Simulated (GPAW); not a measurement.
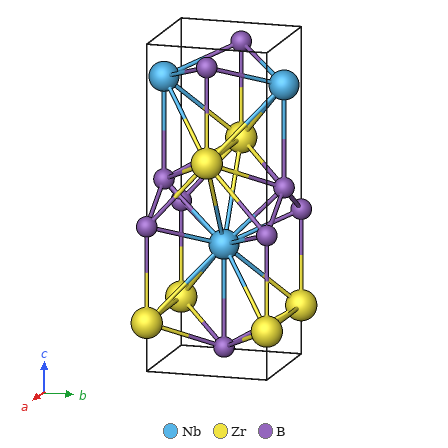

System: ZrNbB₂, space group Amm2 (No. 38). The picture shows the conventional cell.

Input of the run:
```
from ase import Atoms
from ase.eos import EquationOfState
from ase.io import Trajectory
from ase.units import GPa
from gpaw import GPAW, PW

atoms = Atoms(['Nb', 'Zr', 'B', 'B'],
              cell=[[3.192974, 0.0, 0.0],
                    [0.0, 1.713426, 4.591956],
                    [0.0, -1.713426, 4.591956]],
              scaled_positions=[[0.5, 0.861774, 0.861774],
                                [0.0, 0.148371, 0.148371],
                                [0.0, 0.44188, 0.44188],
                                [0.5, 0.547974, 0.547974]],
              pbc=True)

traj = Trajectory('eos.traj', 'w')
volumes, energies = [], []
for x in [0.94, 0.96, 0.98, 1.0, 1.02, 1.04, 1.06]:
    a = atoms.copy()
    a.set_cell(atoms.cell * x**(1 / 3), scale_atoms=True)
    calc = GPAW(mode=PW(800),
                xc='LDA',
                kpts={'size': (6, 6, 6), 'gamma': True},
                occupations={'name': 'fermi-dirac', 'width': 0.05},
                nbands=31,
                convergence={'density': 1e-05, 'energy': 1e-05},
                maxiter=150,
                txt=f'eos-{x:.2f}.txt')
    a.calc = calc
    energies.append(a.get_potential_energy(force_consistent=True))
    volumes.append(a.get_volume())
    p = -a.get_stress()[:3].mean() / GPa
    calc.write(f'eos-{x:.2f}.gpw')
    traj.write(a)
    print(f'{x:.2f} {volumes[-1]:10.4f} A^3 {energies[-1]:14.6f} eV {p:9.3f} GPa', flush=True)

v0, e0, B = EquationOfState(volumes, energies, eos='birchmurnaghan').fit()
print(f'V0 = {v0:.4f} A^3, E0 = {e0:.6f} eV, B0 = {B / GPa:.2f} GPa')
```

Launched with:
```bash
OMP_NUM_THREADS=1 python run.py
```

How it was computed, with GPAW 26.7.0: PAW DFT in plane waves, on a grid or in atomic orbitals, no spin polarisation; energies at scaled volumes of the given cell, shape and fractions fixed, counted from the fit's minimum, third-order Birch-Murnaghan fit. Level: LDA.

k mesh 6×6×6; occupations Fermi–Dirac; smearing width 0.05 eV; potentials GPAW PAW data sets (gpaw data 1.2.1); wave cutoff 800 eV; program settings basis pw.

What does the calculation give for the energy against volume? The volume takes the values 11.81, 12.06, 12.31, 12.56, 12.81, 13.06, 13.31 Å³/atom.

A third-order Birch–Murnaghan fit gives V0 = 11.91 Å³/atom, B0 = 240 GPa and B′ = 3.8. The energy rises from 1 meV/atom at volume 11.81 Å³/atom to 103 meV/atom at 13.31 Å³/atom.

| volume (Å³/atom) | energy (meV/atom) |
| --- | --- |
| 11.81 | 1 |
| 12.06 | 1 |
| 12.31 | 9 |
| 12.56 | 24 |
| 12.81 | 45 |
| 13.06 | 72 |
| 13.31 | 103 |

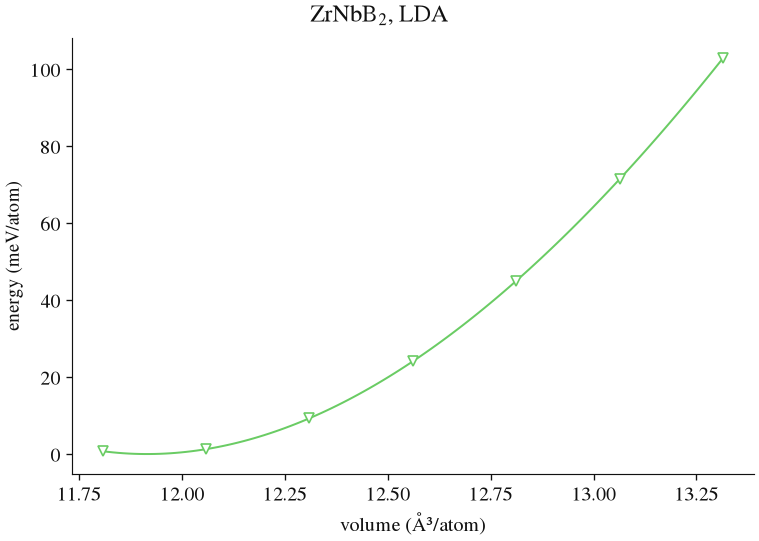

Note: shape and atomic fractions are frozen while scaling, which makes layered, chain and framework solids too stiff.

Timing: the LDA equation of state behind this (4 atoms in its input) needed 11 min of wall time on one thread of Arm Neoverse V2. The host was shared, so the time is rough.
